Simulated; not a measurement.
**LiCl: single points about a listed cell**

Aim: see how energy, forces, stress and gap of LiCl answer to further strains and shifts, swapped elements, distortions that keep the symmetry. Nothing is relaxed unless a step says so.

The COD entry's cell or inner coordinates are ideal or old and differ from later refinements, so a difference from it is no clean test against experiment.

Program: an electronic-structure code. Level of theory: DFT PBE, scalar-relativistic, plane waves, PAW. These are calculated values, not measurements.

2 further runs of the same task are left out: 2 set aside as unsound or not needed.

### Step 1. Starting point

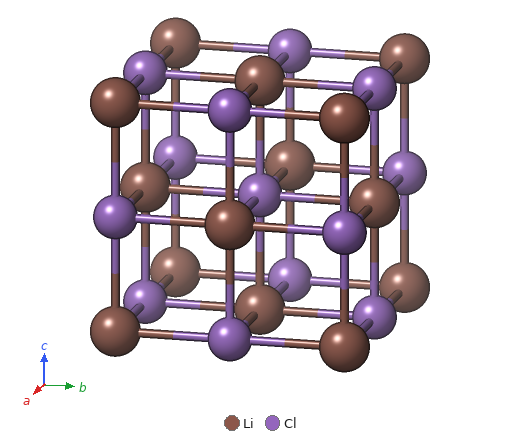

Start, viewed slightly off an axis; lithium brown, chlorine purple. Atoms on the faces are drawn again on the opposite ones. The cell drawn here is the conventional one.

Structure file:

```
CELL_PARAMETERS angstrom
0.00000 2.56476 2.56476
2.56476 0.00000 2.56476
2.56476 2.56476 0.00000
ATOMIC_POSITIONS crystal
Li 0.00000 0.00000 0.00000
Cl 0.50000 0.50000 0.50000
```

The structure comes from the Crystallography Open Database.

### Step 2. Substitution of an element, cell strained: Cl → F, first probe

What differs from the listed cell: F takes all sites of Cl, and lengths are scaled by 0.883 as a first guess of the size; strain xx, yy, zz, yz, xz, xy = -1.0, -1.0, -1.0, +0.0, +0.0, +0.0 %.

Input file input.yaml:

```yaml
crystal:
  lattice:
    - [0.0, 2.2421066128, 2.2421066128]
    - [2.2421066128, 0.0, 2.2421066128]
    - [2.2421066128, 2.2421066128, 0.0]
  atoms:
    - { symbol: Li, position: [0.0, 0.0, 0.0] }
    - { symbol: F, position: [0.5, 0.5, 0.5] }
basis:
  ecutwfc: 420
kpoints:
  mp_grid: { grid: [8, 8, 8] }
hamiltonian:
  xc: pbe
scf:
  occupations: { method: gaussian, width: 0.1 }
output:
  forces: true
  stress: true
  eigenvalues: true
```

On the command line:

```bash
$ dft run input.yaml --threads 1 --pin off --max-ram 1331MiB --backend cpu --events-out ev --progress --plain --runs-dir out
```

Log (excerpt; [...] marks lines left out):

```text
Warning: RAYON_NUM_THREADS=1 ignored (pool sized by the plan → 1); use --threads N
[...]
Pseudopotentials: kind: paw
Pseudopotential: Li, paw, valence charge 3, recommended cutoff 420 eV (normal), Li.paw
Pseudopotential: F, paw, valence charge 7, recommended cutoff 420 eV (normal), F.paw
Functional definition: PBE
[...]
Crystal: 2 atoms, lattice volume = 22.542 Å³
Basis set: ecut = 420 eV, 459 PW (Γ), exchange–correlation on 48×48×48 points (8 copies of the dense FFT grid, shifted against one another)
Bands: 9, of which v1, the nominal top of the filled ones, is band 5 counted from 1 (4 counted from 0)
Symmetry: 48 space group operations
Space group: Fm-3m (ITA 225), of the structure as read, at distance tolerance 2.8e-5 Å
k-points: 29 of 512
[...]
SCF iter   1: F=—  HF=-1015.925938 eV  |F-HF|=—  |Δ(HF+E_count)|=         —  Δρ=2.26e-3  dr2=8.41e-4  ethr=1.77e-3  ⟨swp⟩=5.0  Hψ=1579  notcnv=0
[...]
SCF iter   7: F=-1015.925487 eV  HF=-1015.925487 eV  |F-HF|=2.31e-8  |Δ(HF+E_count)|=   2.74e-8  Δρ=1.25e-5  dr2=2.65e-8  ethr=1.00e-9  ⟨swp⟩=3.0  Hψ=638  notcnv=0
[...]
SCF converged after 7 iterations
Free energy (F): -1015.925487 eV
[...]
E sigma→0 (E₀):  -1015.925487 eV
Fermi energy:    2.251504 eV
[...]
--- Forces (eV/Å), atoms counted from 1 ---
  atom   1  Li    -0.00000000     0.00000000     0.00000000
  atom   2  F      0.00000000    -0.00000000     0.00000000
[...]
--- Stress (GPa, compression-positive) ---
      -10.728503       0.000000       0.000000
       -0.000000     -10.728503      -0.000000
        0.000000      -0.000000     -10.728503
  P = ⅓ Tr σ = -10.7285 GPa (-107.285 kbar)
--- Band table (eV; the first three rows and the last of 29) ---
  k-point 0: bands = ["-42.9739", "-20.3768", "-1.1193", "-1.1193", "-1.1193", "5.6206", "18.8425", "18.8425", "18.8425"]
[...]
```

Run time: 0.56 s. Hardware: 1 thread of an x86-64 CPU, shared host; peak memory 0.31 GiB.

### Step 3. One element swapped, cell strained: Cl → F

input.yaml: that of step 2 with these lines changed.

```diff
@@ -11,3 +11,3 @@
 kpoints:
-  mp_grid: { grid: [8, 8, 8] }
+  mp_grid: { grid: [10, 10, 10] }
 hamiltonian:
@@ -15,3 +15,3 @@
 scf:
-  occupations: { method: gaussian, width: 0.1 }
+  occupations: { method: gaussian, width: 0.02 }
 output:
```

On the command line:

```bash
$ dft run input.yaml --threads 1 --pin off --max-ram 1331MiB --backend cpu --events-out ev --progress --plain --runs-dir out
```

Log (excerpt; [...] marks lines left out):

```text
Warning: RAYON_NUM_THREADS=1 ignored (pool sized by the plan → 1); use --threads N
[...]
[... 4 set-up lines as earlier in the session ...]
[...]
Crystal: 2 atoms, lattice volume = 22.542 Å³
Basis set: ecut = 420 eV, 459 PW (Γ), exchange–correlation on 48×48×48 points (8 copies of the dense FFT grid, shifted against one another)
Bands: 9, of which v1, the nominal top of the filled ones, is band 5 counted from 1 (4 counted from 0)
[... 2 set-up lines as earlier in the session ...]
k-points: 47 of 1000
[...]
SCF iter   1: F=—  HF=-1015.925755 eV  |F-HF|=—  |Δ(HF+E_count)|=         —  Δρ=1.67e-3  dr2=4.42e-4  ethr=1.77e-3  ⟨swp⟩=5.8  Hψ=2683  notcnv=0
[...]
SCF iter   6: F=-1015.925465 eV  HF=-1015.925465 eV  |F-HF|=4.40e-9  |Δ(HF+E_count)|=   2.71e-9  Δρ=5.51e-6  dr2=5.01e-9  ethr=1.07e-10  ⟨swp⟩=2.0  Hψ=1305  notcnv=0
[...]
SCF converged after 6 iterations
Free energy (F): -1015.925465 eV
[...]
E sigma→0 (E₀):  -1015.925465 eV
Fermi energy:    2.250482 eV
[...]
--- Forces (eV/Å), atoms counted from 1 ---
  atom   1  Li    -0.00000000    -0.00000000    -0.00000000
  atom   2  F      0.00000000    -0.00000000    -0.00000000
[...]
--- Stress (GPa, compression-positive) ---
      -10.730094      -0.000000      -0.000000
       -0.000000     -10.730094      -0.000000
        0.000000       0.000000     -10.730094
  P = ⅓ Tr σ = -10.7301 GPa (-107.301 kbar)
--- Band table (eV; the first three rows and the last of 47) ---
  k-point 0: bands = ["-42.9738", "-20.3772", "-1.1196", "-1.1196", "-1.1196", "5.6205", "18.8425", "18.8425", "18.8425"]
[...]
```

Wall time 0.67 s (1 thread of an x86-64 CPU, shared host); peak memory 0.33 GiB.

### Step 4. A change within the space group

Against the listed cell: strain xx, yy, zz, yz, xz, xy = -0.7, -0.7, -0.7, +0.0, +0.0, +0.0 %.

Input file input.yaml:

```yaml
crystal:
  lattice:
    - [0.0, 2.5477299936, 2.5477299936]
    - [2.5477299936, 0.0, 2.5477299936]
    - [2.5477299936, 2.5477299936, 0.0]
  atoms:
    - { symbol: Li, position: [0.0, 0.0, 0.0] }
    - { symbol: Cl, position: [0.5, 0.5, 0.5] }
basis:
  ecutwfc: 420
kpoints:
  mp_grid: { grid: [8, 8, 8] }
hamiltonian:
  xc: pbe
scf:
  occupations: { method: gaussian, width: 0.02 }
output:
  forces: true
  stress: true
  eigenvalues: true
  populations: true
```

On the command line:

```bash
$ dft run input.yaml --threads 1 --pin off --max-ram 1331MiB --backend cpu --events-out ev --progress --plain --runs-dir out
```

Log (excerpt; [...] marks lines left out):

```text
Warning: RAYON_NUM_THREADS=1 ignored (pool sized by the plan → 1); use --threads N
[...]
[... 2 set-up lines as earlier in the session ...]
Pseudopotential: Cl, paw, valence charge 7, recommended cutoff 420 eV (normal), Cl.paw
[... 1 set-up line as earlier in the session ...]
[...]
Crystal: 2 atoms, lattice volume = 33.074 Å³
Basis set: ecut = 420 eV, 645 PW (Γ), exchange–correlation on 50×50×50 points (8 copies of the dense FFT grid, shifted against one another)
Bands: 9, of which v1, the nominal top of the filled ones, is band 5 counted from 1 (4 counted from 0)
[... 1 set-up line as earlier in the session ...]
Space group: Fm-3m (ITA 225), of the structure as read, at distance tolerance 3.2e-5 Å
k-points: 29 of 512
[...]
SCF iter   1: F=—  HF=-1287.830430 eV  |F-HF|=—  |Δ(HF+E_count)|=         —  Δρ=2.22e-4  dr2=1.35e-5  ethr=1.77e-3  ⟨swp⟩=7.2  Hψ=1863  notcnv=0
[...]
SCF iter   6: F=-1287.830298 eV  HF=-1287.830298 eV  |F-HF|=0.00e0  |Δ(HF+E_count)|=  3.89e-11  Δρ=9.63e-8  dr2=1.30e-12  ethr=1.37e-11  ⟨swp⟩=1.2  Hψ=758  notcnv=0
[...]
SCF converged after 6 iterations
Free energy (F): -1287.830298 eV
[...]
E sigma→0 (E₀):  -1287.830298 eV
Fermi energy:    5.101781 eV
[...]
--- Forces (eV/Å), atoms counted from 1 ---
  atom   1  Li    -0.00000000     0.00000000    -0.00000000
  atom   2  Cl     0.00000000    -0.00000000     0.00000000
[...]
--- Stress (GPa, compression-positive) ---
        1.096875       0.000000      -0.000000
        0.000000       1.096875      -0.000000
       -0.000000      -0.000000       1.096875
  P = ⅓ Tr σ = 1.0969 GPa (10.969 kbar)
--- Band table (eV; the first three rows and the last of 29) ---
  k-point 0: bands = ["-41.5908", "-11.5891", "1.8795", "1.8795", "1.8795", "8.3240", "13.6831", "13.6831", "13.6831"]
[...]
--- Löwdin populations: 2 sites ---
  site symbol       q [e]
     0     Li      2.3169
     1     Cl      7.6223
  spilling = 0.006077 (of n_electrons = 10.000000)
```

Run time: 0.85 s. Hardware: 1 thread of an x86-64 CPU, shared host; peak memory 0.33 GiB.

By site:

```
atom  Löwdin electrons
 Li1              2.32
 Cl2              7.62
```

### Step 5. A change within the space group

The change: strain xx, yy, zz, yz, xz, xy = +1.2, +1.2, +1.2, +0.0, +0.0, +0.0 %.

input.yaml: that of step 4 with these lines changed.

```diff
@@ -2,5 +2,5 @@
   lattice:
-    - [0.0, 2.5477299936, 2.5477299936]
-    - [2.5477299936, 0.0, 2.5477299936]
-    - [2.5477299936, 2.5477299936, 0.0]
+    - [0.0, 2.5964604336, 2.5964604336]
+    - [2.5964604336, 0.0, 2.5964604336]
+    - [2.5964604336, 2.5964604336, 0.0]
   atoms:
@@ -20,2 +20 @@
   eigenvalues: true
-  populations: true
```

On the command line:

```bash
$ dft run input.yaml --threads 1 --pin off --max-ram 1331MiB --backend cpu --events-out ev --progress --plain --runs-dir out
```

Log (excerpt; [...] marks lines left out):

```text
Warning: RAYON_NUM_THREADS=1 ignored (pool sized by the plan → 1); use --threads N
[...]
[... 4 set-up lines as earlier in the session ...]
[...]
Crystal: 2 atoms, lattice volume = 35.009 Å³
Basis set: ecut = 420 eV, 701 PW (Γ), exchange–correlation on 50×50×50 points (8 copies of the dense FFT grid, shifted against one another)
Bands: 9, of which v1, the nominal top of the filled ones, is band 5 counted from 1 (4 counted from 0)
[... 1 set-up line as earlier in the session ...]
Space group: Fm-3m (ITA 225), of the structure as read, at distance tolerance 3.3e-5 Å
k-points: 29 of 512
[...]
SCF iter   1: F=—  HF=-1287.831968 eV  |F-HF|=—  |Δ(HF+E_count)|=         —  Δρ=2.05e-4  dr2=1.31e-5  ethr=1.77e-3  ⟨swp⟩=7.1  Hψ=1859  notcnv=0
[...]
SCF iter   6: F=-1287.831874 eV  HF=-1287.831874 eV  |F-HF|=3.81e-10  |Δ(HF+E_count)|=   2.71e-9  Δρ=1.06e-6  dr2=6.47e-10  ethr=4.71e-11  ⟨swp⟩=1.3  Hψ=767  notcnv=0
[...]
SCF converged after 6 iterations
Free energy (F): -1287.831874 eV
[...]
E sigma→0 (E₀):  -1287.831874 eV
Fermi energy:    4.455637 eV
[...]
--- Forces (eV/Å), atoms counted from 1 ---
  atom   1  Li    -0.00000000     0.00000000    -0.00000000
  atom   2  Cl     0.00000000    -0.00000000    -0.00000000
[...]
--- Stress (GPa, compression-positive) ---
       -0.743273      -0.000000       0.000000
       -0.000000      -0.743273      -0.000000
       -0.000000       0.000000      -0.743273
  P = ⅓ Tr σ = -0.7433 GPa (-7.433 kbar)
--- Band table (eV; the first three rows and the last of 29) ---
  k-point 0: bands = ["-42.1787", "-11.8780", "1.3942", "1.3942", "1.3942", "7.5170", "13.1583", "13.1583", "13.1583"]
[...]
```

It took 0.71 s on 1 thread of an x86-64 CPU, shared host; peak memory 0.33 GiB.

### Step 6. Changed: dispersion d4

input.yaml: that of step 5 with these lines changed.

```diff
@@ -14,2 +14,3 @@
   xc: pbe
+  dispersion: d4
 scf:
@@ -18,3 +19,3 @@
   forces: true
+  eigenvalues: true
   stress: true
-  eigenvalues: true
```

On the command line:

```bash
$ dft run input.yaml --threads 1 --pin off --max-ram 1331MiB --backend cpu --events-out ev --progress --plain --runs-dir out
```

Log (excerpt; [...] marks lines left out):

```text
Warning: RAYON_NUM_THREADS=1 ignored (pool sized by the plan → 1); use --threads N
[...]
[... 4 set-up lines as earlier in the session ...]
[...]
Crystal: 2 atoms, lattice volume = 35.009 Å³
Basis set: ecut = 420 eV, 701 PW (Γ), exchange–correlation on 50×50×50 points (8 copies of the dense FFT grid, shifted against one another)
Bands: 9, of which v1, the nominal top of the filled ones, is band 5 counted from 1 (4 counted from 0)
[... 2 set-up lines as earlier in the session ...]
k-points: 29 of 512
[...]
SCF iter   1: F=—  HF=-1288.066447 eV  |F-HF|=—  |Δ(HF+E_count)|=         —  Δρ=2.05e-4  dr2=1.31e-5  ethr=1.77e-3  ⟨swp⟩=7.1  Hψ=1859  notcnv=0
[...]
SCF iter   6: F=-1288.066353 eV  HF=-1288.066353 eV  |F-HF|=3.81e-10  |Δ(HF+E_count)|=   2.71e-9  Δρ=1.06e-6  dr2=6.47e-10  ethr=4.71e-11  ⟨swp⟩=1.3  Hψ=767  notcnv=0
[...]
SCF converged after 6 iterations
Free energy (F): -1288.066353 eV
[...]
E sigma→0 (E₀):  -1288.066353 eV
Fermi energy:    4.455637 eV
[...]
--- Forces (eV/Å), atoms counted from 1 ---
  atom   1  Li    -0.00000000     0.00000000     0.00000000
  atom   2  Cl     0.00000000    -0.00000000     0.00000000
[...]
--- Stress (GPa, compression-positive) ---
       -1.873372      -0.000000       0.000000
       -0.000000      -1.873372      -0.000000
       -0.000000       0.000000      -1.873372
  P = ⅓ Tr σ = -1.8734 GPa (-18.734 kbar)
--- Band table (eV; the first three rows and the last of 29) ---
  k-point 0: bands = ["-42.1787", "-11.8780", "1.3942", "1.3942", "1.3942", "7.5170", "13.1583", "13.1583", "13.1583"]
[...]
```

Wall time 0.78 s (1 thread of an x86-64 CPU, shared host); peak memory 0.33 GiB.

```
    run     ending                                     energy change  pressure (GPa)  gap (eV)  force (eV/Å)  cycles    time
 step 5  converged                                                 0            -0.7      6.12          0.00       6  0.71 s
variant  converged  -117.2 meV/atom (offset of the dispersion model)            -1.9      6.12          0.00       6  0.78 s
```

Changing the dispersion term moves the energy by -117.2 meV/atom, and the pressure goes from -0.7 to -1.9 GPa. The dispersion term adds attraction between atoms and pulls the pressure down.

### Step 7. A change within the space group

The change: strain xx, yy, zz, yz, xz, xy = +0.3, +0.3, +0.3, +0.0, +0.0, +0.0 %.

input.yaml: that of step 5 with these lines changed.

```diff
@@ -2,5 +2,5 @@
   lattice:
-    - [0.0, 2.5964604336, 2.5964604336]
-    - [2.5964604336, 0.0, 2.5964604336]
-    - [2.5964604336, 2.5964604336, 0.0]
+    - [0.0, 2.5719156804, 2.5719156804]
+    - [2.5719156804, 0.0, 2.5719156804]
+    - [2.5719156804, 2.5719156804, 0.0]
   atoms:
@@ -20 +20,2 @@
   eigenvalues: true
+  populations: true
```

On the command line:

```bash
$ dft run input.yaml --threads 1 --pin off --max-ram 1331MiB --backend cpu --events-out ev --progress --plain --runs-dir out
```

Log (excerpt; [...] marks lines left out):

```text
Warning: RAYON_NUM_THREADS=1 ignored (pool sized by the plan → 1); use --threads N
[...]
[... 4 set-up lines as earlier in the session ...]
[...]
Crystal: 2 atoms, lattice volume = 34.025 Å³
Basis set: ecut = 420 eV, 645 PW (Γ), exchange–correlation on 50×50×50 points (8 copies of the dense FFT grid, shifted against one another)
Bands: 9, of which v1, the nominal top of the filled ones, is band 5 counted from 1 (4 counted from 0)
[... 2 set-up lines as earlier in the session ...]
k-points: 29 of 512
[...]
SCF iter   1: F=—  HF=-1287.833960 eV  |F-HF|=—  |Δ(HF+E_count)|=         —  Δρ=2.17e-4  dr2=1.57e-5  ethr=1.77e-3  ⟨swp⟩=7.2  Hψ=1871  notcnv=0
[...]
SCF iter   6: F=-1287.833847 eV  HF=-1287.833847 eV  |F-HF|=6.82e-13  |Δ(HF+E_count)|=  1.13e-10  Δρ=1.20e-7  dr2=4.26e-12  ethr=6.22e-12  ⟨swp⟩=1.1  Hψ=746  notcnv=0
[...]
SCF converged after 6 iterations
Free energy (F): -1287.833847 eV
[...]
E sigma→0 (E₀):  -1287.833847 eV
Fermi energy:    4.773512 eV
[...]
--- Forces (eV/Å), atoms counted from 1 ---
  atom   1  Li    -0.00000000     0.00000000    -0.00000000
  atom   2  Cl     0.00000000    -0.00000000    -0.00000000
[...]
--- Stress (GPa, compression-positive) ---
        0.122923       0.000000       0.000000
        0.000000       0.122923       0.000000
       -0.000000       0.000000       0.122923
  P = ⅓ Tr σ = 0.1229 GPa (1.229 kbar)
--- Band table (eV; the first three rows and the last of 29) ---
  k-point 0: bands = ["-41.8863", "-11.7351", "1.6332", "1.6332", "1.6332", "7.9138", "13.4184", "13.4184", "13.4184"]
[...]
--- Löwdin populations: 2 sites ---
  site symbol       q [e]
     0     Li      2.3164
     1     Cl      7.6238
  spilling = 0.005985 (of n_electrons = 10.000000)
```

Run time: 0.8 s. Hardware: 1 thread of an x86-64 CPU, shared host; peak memory 0.34 GiB.

Site by site:

```
atom  Löwdin electrons
 Li1              2.32
 Cl2              7.62
```

### Step 8. Changed: xc_grid 2, mp_grid.grid [10, 10, 10]

input.yaml: that of step 7 with these lines changed.

```diff
@@ -10,4 +10,5 @@
   ecutwfc: 420
+  xc_grid: 2
 kpoints:
-  mp_grid: { grid: [8, 8, 8] }
+  mp_grid: { grid: [10, 10, 10] }
 hamiltonian:
@@ -18,4 +19,3 @@
   forces: true
+  eigenvalues: true
   stress: true
-  eigenvalues: true
-  populations: true
```

On the command line:

```bash
$ dft run input.yaml --threads 1 --pin off --max-ram 1331MiB --backend cpu --events-out ev --progress --plain --runs-dir out
```

Log:

```text
Warning: RAYON_NUM_THREADS=1 ignored (pool sized by the plan → 1); use --threads N
Engine: dft, x86_64-unknown-linux-gnu
[... 4 set-up lines as earlier in the session ...]
  parameter kappa = 0.804
  parameter beta = 0.06672455060314922
  exchange = pbe_x(kappa = kappa, mu = beta*pi^2/3)
  correlation = pbe_c(beta = beta)
Crystal: 2 atoms, lattice volume = 34.025 Å³
Basis set: ecut = 420 eV, 645 PW (Γ), exchange–correlation on 50×50×50 points (8 copies of the dense FFT grid, shifted against one another)
Bands: 9, of which v1, the nominal top of the filled ones, is band 5 counted from 1 (4 counted from 0)
[... 2 set-up lines as earlier in the session ...]
k-points: 47 of 1000
Non-local potential: Li, projectors of the file, l = 0: 3, l = 1: 2, l = 2: 1
Non-local potential: Cl, projectors of the file, l = 0: 2, l = 1: 2, l = 2: 2
PAW form: soft (Blöchl's): semilocal exchange-correlation on the pseudo side does not see the compensation charge
PAW one-centre angular grid: Li, 110 points (default); XC on 64 Gauss nodes
PAW one-centre angular grid: Cl, 110 points (default); XC on 64 Gauss nodes
Initial density: superposition of atomic densities (neutral atoms: chi_scale 0, normalization atom), corrected by the library's trained network
Initial wavefunctions: pseudopotential atomic-orbital guess
Functional: x = pbe(κ = 0.804, μ = 0.2195149727645171), c = pbe(β = 0.06672455060314922)
SCF iter   1: F=—  HF=-1287.833969 eV  |F-HF|=—  |Δ(HF+E_count)|=         —  Δρ=2.50e-4  dr2=2.08e-5  ethr=1.77e-3  ⟨swp⟩=7.1  Hψ=3027  notcnv=0
preconditioner: auto → none  [insulator: Δε(μ)=6.284 eV  Ē_g=14.080 eV  σ=0.020 eV  W_gap=1.00  n_scr=8 (ndim 8)  ℏωp=18.0 eV  f_vac=0.000  D(μ)=0.00/eV (n_scr^D=0)  ε∞_Penn≈2.6]
SCF iter   2: F=—  HF=-1287.833873 eV  |F-HF|=—  |Δ(HF+E_count)|=   9.50e-5  Δρ=2.60e-4  dr2=3.51e-5  ethr=2.08e-7  ⟨swp⟩=2.6  Hψ=1148  notcnv=0
SCF iter   3: F=—  HF=-1287.833856 eV  |F-HF|=—  |Δ(HF+E_count)|=   1.73e-5  Δρ=1.20e-4  dr2=6.77e-6  ethr=2.08e-7  ⟨swp⟩=2.4  Hψ=574  notcnv=0
SCF iter   4: F=—  HF=-1287.833851 eV  |F-HF|=—  |Δ(HF+E_count)|=   5.67e-6  Δρ=6.06e-5  dr2=1.71e-6  ethr=6.77e-8  ⟨swp⟩=2.0  Hψ=611  notcnv=0
SCF iter   5: F=—  HF=-1287.833850 eV  |F-HF|=—  |Δ(HF+E_count)|=   5.40e-7  Δρ=2.28e-5  dr2=2.55e-7  ethr=1.71e-8  ⟨swp⟩=2.0  Hψ=576  notcnv=0
SCF iter   6: F=-1287.833850 eV  HF=-1287.833850 eV  |F-HF|=1.39e-8  |Δ(HF+E_count)|=   8.45e-8  Δρ=6.12e-6  dr2=1.93e-8  ethr=1.00e-9  ⟨swp⟩=4.0  Hψ=1175  notcnv=0
SCF 1 converged in 6 iterations: F = -1287.833850 eV  dr2 = 1.93e-8
SCF converged after 6 iterations
Free energy (F): -1287.833850 eV
Harris-Foulkes:  -1287.833850 eV  (|F-HF|=1.39e-8)
Internal energy: -1287.833850 eV  (E = F + TS)
E sigma→0 (E₀):  -1287.833850 eV
Fermi energy:    4.773543 eV
--- Per-component energies (eV) ---
  E_band       = -103.852317
  E_kinetic    = 183.660397
  E_local      = -326.688153  (includes V_loc(G=0)·N_el)
  E_nonlocal   = -4.748143
  E_hartree    = 95.274579
  E_xc         = -118.635817
  E_vxc        = -136.880798  (∫ρ·V_xc dr)
  E_paw        = -680.423087  (= ΣΔE_a)
  E_vpaw       = -9.742986  (= ΣTr[D̂ρ^β])
  E_aug_tail   = 0.000081  (compensation charges beyond the density's cutoff)
  E_ewald      = -436.273707
  E_smearing   = -0.000000  (= −TS)
  E_closure    = -0.000000  (closes the sum)
  Σ components = -1287.833850   (vs F -1287.833850, Δ=0.00e0)
--- Forces (eV/Å), atoms counted from 1 ---
  atom   1  Li    -0.00000000     0.00000000    -0.00000000
  atom   2  Cl     0.00000000    -0.00000000     0.00000000
  max |Σ_I F_I| component: 2.74e-30 eV/Å
--- Stress (GPa, compression-positive) ---
        0.122688      -0.000000       0.000000
       -0.000000       0.122688       0.000000
        0.000000      -0.000000       0.122688
  P = ⅓ Tr σ = 0.1227 GPa (1.227 kbar)
--- Band table (eV; the first three rows and the last of 47) ---
  k-point 0: bands = ["-41.8862", "-11.7353", "1.6330", "1.6330", "1.6330", "7.9137", "13.4184", "13.4184", "13.4184"]
  k-point 1: bands = ["-41.8859", "-11.6871", "1.2854", "1.6065", "1.6065", "8.2327", "12.8671", "13.4290", "13.4290"]
  k-point 2: bands = ["-41.8853", "-11.5565", "0.4990", "1.5397", "1.5397", "8.7403", "12.3839", "12.7034", "12.7034"]
  k-point 46: bands = ["-41.8828", "-10.9460", "-0.7106", "-0.1789", "0.5830", "10.6450", "11.3703", "12.2883", "12.6039"]
```

Run time: 0.9 s. Hardware: 1 thread of an x86-64 CPU, shared host; peak memory 0.34 GiB.

```
    run     ending  energy change  pressure (GPa)  gap (eV)  force (eV/Å)  cycles   time
 step 7  converged              0             0.1      6.28          0.00       6  0.8 s
variant  converged   0.0 meV/atom             0.1      6.28          0.00       6  0.9 s
```

Changing the k-point mesh leaves the energy as it was (0.0 meV/atom).

[end of part 1 of 2]
